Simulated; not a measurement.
**Geometry relaxation, with input and output: C₈F (part 1 of 5)**

C₈F (slab, 9 atoms in the cell), computed with DFT PBEsol, scalar-relativistic, plane waves, PAW, spin-polarised.

The structure derives from an entry of the Crystallography Open Database. The input holds or restrains some coordinates. Forces given for the steps count only the free coordinates. It belongs to a series of runs on one base structure; here: F put at a top C site. Figures and captions count atoms from 1; the log counts them from 0 in places.

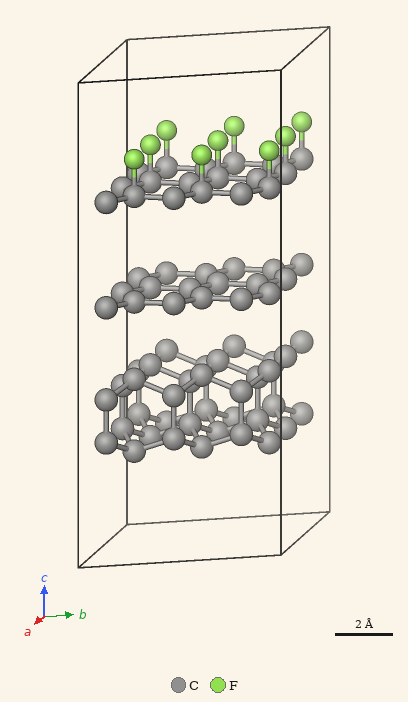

*The input geometry (ball-and-stick view of the 3 × 3 repeat of the cell, with the vacuum cut short, seen slightly off an axis). An atom can appear more than once, as a periodic image.*

Near neighbours in the periodic cell (some may lie outside the picture): C has 3 C at 1.44 to 1.53 Å; C has 4 C at 1.53 to 1.56 Å; C has 3 C at 1.44 Å and 1 F at 1.34 Å; F has 1 C at 1.34 Å.

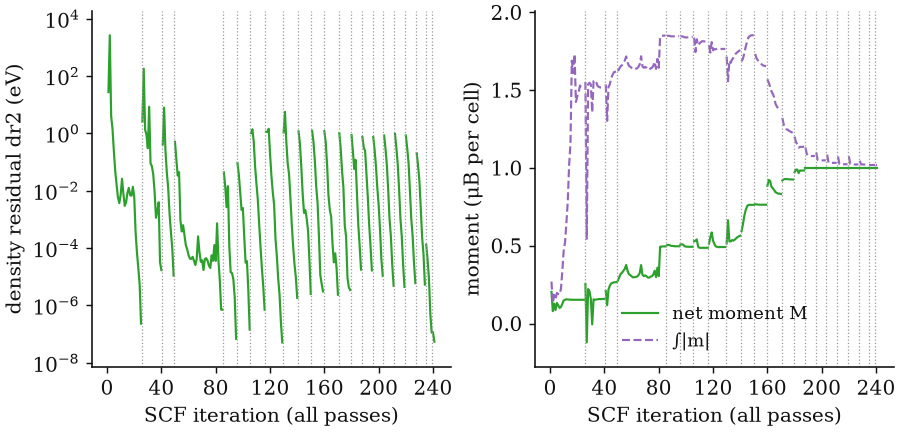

*Convergence of the self-consistent field: density residual dr2 and magnetic moment against the SCF iteration. The dotted lines part the SCF passes of the relaxation: geometry steps, rejected trials and re-solves on a re-selected basis.*

The 22 passes take 2 to 36 iterations each, 241 in all. The net moment goes from 0.2 to 1.0 μB per cell.

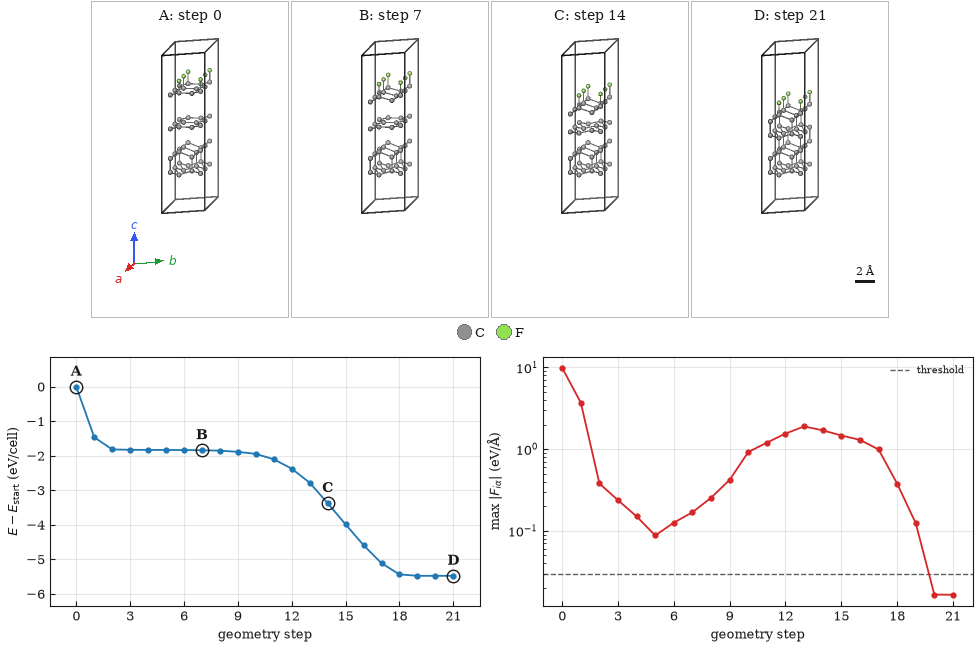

*Frames of the restrained relaxation (ball-and-stick view of the 3 × 2 repeat of the cell, with the vacuum cut short, seen slightly off an axis) above the curves, on which the letters mark them (the first geometry is step 0 here and step 1 in the log).*

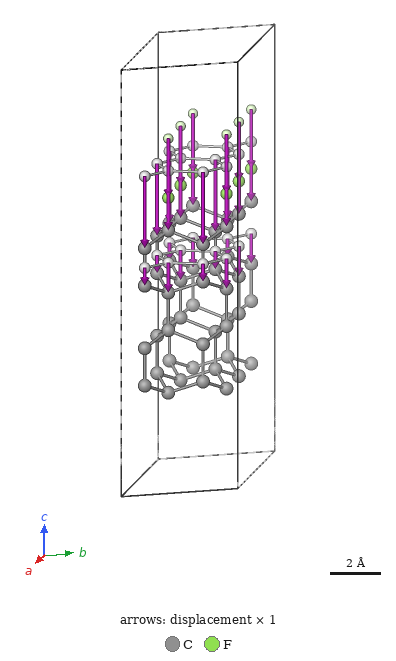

*Start (faint) and end (solid) with the displacements as pink arrows, at true length (ball-and-stick view of the 3 × 2 repeat of the cell, with the vacuum cut short, seen slightly off an axis).*

The atom that moves furthest is C7 (3.00 Å). Largest moves by element: C 3.00 Å, F 2.47 Å. The lattice vectors keep their values. Among the contacts that change: C6–C7 3.818 → 1.559 Å, C4–C5 2.804 → 1.560 Å, C5–C6 1.443 → 1.534 Å, C8–F9 1.340 → 1.358 Å. New bonds form: C4–C5 (2.80 → 1.56 Å), C6–C7 (3.82 → 1.56 Å). Among the angles that change: C7–C8–F9 90.0° → 109.5°, C8–C7–C8 120.0° → 109.4°. After 21 geometry steps the energy has fallen by 5.475 eV per cell of the calculation. The largest force component goes from 9.9 to 0.016 eV/Å. (Atoms are counted from 1 in the order of the input.)

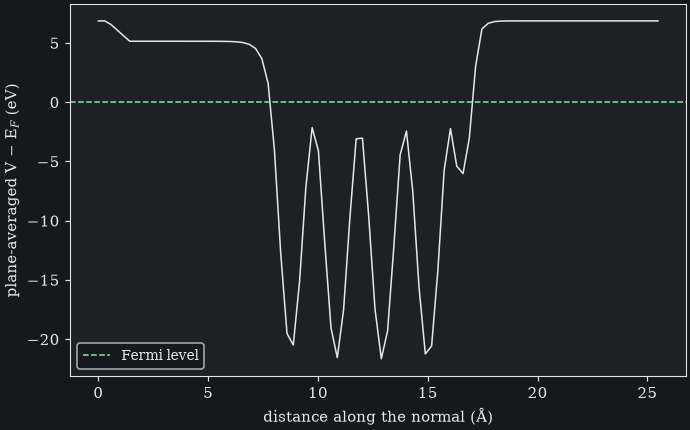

*Plane average of the electrostatic potential energy of an electron across the cell, from the Fermi level.*

The vacuum level lies 6.86 eV above the Fermi level on the upper side and 5.15 eV on the lower.

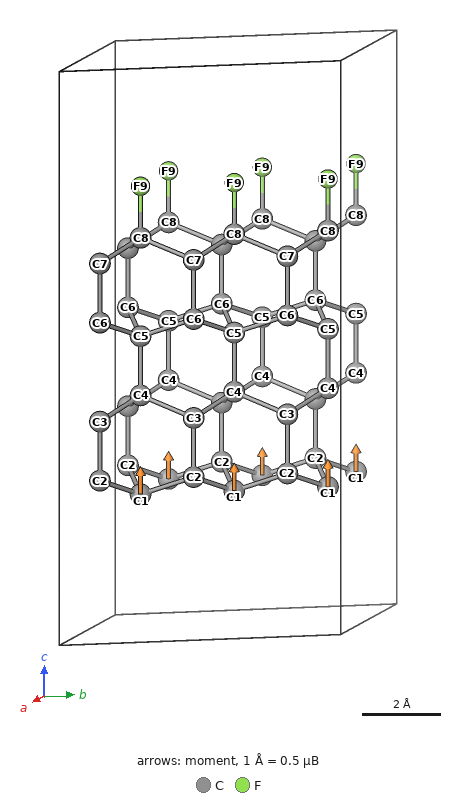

*Magnetic moments of the sites as orange arrows (ball-and-stick view of the 2 × 3 repeat of the cell, with the vacuum cut short, seen slightly off an axis; atoms are numbered from 1 in the order of the input); small moments hardly show. The run is collinear, so the axis drawn is arbitrary.*

Site moments: C1 (0.37 μB); C3 (0.06 μB). They are counted near the atoms and needn't add up to the moment of the cell.

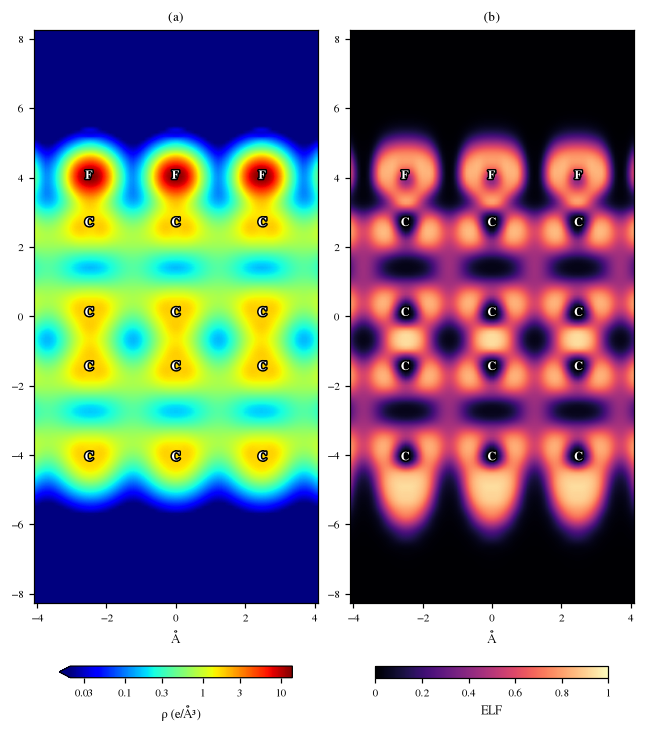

*(a) valence charge density (pseudo); (b) ELF on the (100) plane of the calculation cell, a cut from vacuum to vacuum.*

The section cuts through C and F sites. C–C (1.56 Å): the density is about 1.5 e/Å³ at the midpoint; the ELF peaks at about 0.95 between the atoms, which marks localised, shared-pair bonding. The density dies away to nearly zero in the vacuum. Core electrons are frozen (PAW), so the fields are smoothed inside the atomic spheres.

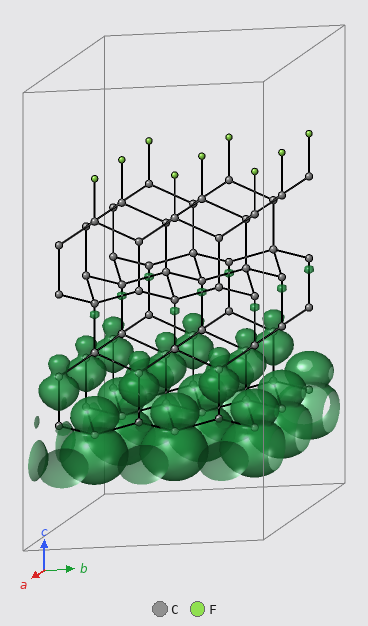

*Isosurface of the magnetisation density (up minus down) at +0.03 e/Å³ (green), seen slightly off an axis. Sticks mark near contacts.*

The spin density sits on C: +0.4 μB in one cell of 9 atoms: a single local moment. The cell of the calculation (9 atoms) carries 1.0 μB net.

The input and output of the run follow.

## The input
```yaml
crystal:
  lattice:
    - [2.4988149646, 0.0, 0.0]
    - [-1.2494074823, 2.1640372387, 0.0]
    - [0.0, 0.0, 25.7638682892]
  atoms:
    - { symbol: C, position: [0.3333333333, 0.6666666667, 0.3299194013] }
    - { symbol: C, position: [0.6666666667, 0.3333333333, 0.3502041955] }
    - { symbol: C, position: [0.6666666667, 0.3333333333, 0.4106688375] }
    - { symbol: C, position: [0.3333333333, 0.6666666667, 0.4309536318] }
    - { symbol: C, position: [0.3333333333, 0.6666666667, 0.5397855149] }
    - { symbol: C, position: [0.6666666667, 0.3333333333, 0.5403707326] }
    - { symbol: C, position: [0.6666666667, 0.3333333333, 0.6885538562] }
    - { symbol: C, position: [0.3333333333, 0.6666666667, 0.6885569304] }
    - { symbol: F, position: [0.3333333333, 0.6666666667, 0.7405677537], spin: 1.0 }
basis:
  ecutwfc: 420
kpoints:
  mp_grid: { grid: [12, 12, 1] }
hamiltonian:
  xc: pbesol
scf:
  occupations: { method: gaussian, width: 0.05 }
output:
  forces: true
  eigenvalues: true
  populations: true
  write_density: true
  write_potential: true
  elf: true
  volumetric_format: npy
magnetization:
  spin_polarized: true
relax:
  adjacent_minimum: "off"
  f_tol: 0.03
  max_steps: 70
  constraints: [{ sites: [0, 1, 2, 3] }]
efield:
  axis: 3
  dipole_correction: true
  ramp_width: 0.04
```

Command:
```bash
dft run input.yaml --threads 2 --pin off --max-ram 5120MiB --backend cpu --events-out ev --progress --plain --runs-dir out
```

## What the program printed
```
Engine: dft, x86_64-unknown-linux-gnu
Pseudopotentials: kind: paw
Pseudopotential: C, paw, valence charge 4, recommended cutoff 420 eV (normal), C.paw
Pseudopotential: F, paw, valence charge 7, recommended cutoff 420 eV (normal), F.paw
Functional definition: PBEsol
  exchange = pbesol_x
  correlation = pbesol_c
Crystal: 9 atoms, lattice volume = 139.319 Å³
Basis set: ecut = 420 eV, 2697 PW (Γ), exchange–correlation on 36×36×360 points (8 copies of the dense FFT grid, shifted against one another)
Bands: 29, of which v1, the nominal top of the filled ones, is band 20 counted from 1 (19 counted from 0)
Symmetry: 6 space group operations
k-points: 19 of 144 (time reversal used)
Non-local potential: C, projectors of the file, l = 0: 2, l = 1: 2, l = 2: 1
Non-local potential: F, projectors of the file, l = 0: 2, l = 1: 2, l = 2: 1
PAW form: soft (Blöchl's): semilocal exchange-correlation on the pseudo side does not see the compensation charge
PAW frozen core: C, regenerated for the run's functional, and the local potential with it (the file was generated under x = pbe(κ = 0.804, μ = 0.2195149727645171), c = pbe(β = 0.06672455060314922))
PAW frozen core: F, regenerated for the run's functional, and the local potential with it (the file was generated under x = pbe(κ = 0.804, μ = 0.2195149727645171), c = pbe(β = 0.06672455060314922))
PAW one-centre angular grid: C, 110 points (default); XC on 64 Gauss nodes
PAW one-centre angular grid: F, 110 points (default); XC on 64 Gauss nodes
Starting moments: Σ|m| = 1 μB on 1 of 9 sites
Initial wavefunctions: pseudopotential atomic-orbital guess
Functional: x = pbesol(κ = 0.804, μ = 0.12345679012345678), c = pbesol(β = 0.046)
```

Time and hardware: the PBEsol relaxation behind this (9 atoms in its input) took 13 min on 2 threads of AMD EPYC (Zen 3), with a peak memory of 0.62 GiB. The host was shared, so the time is rough. The program was a development build.
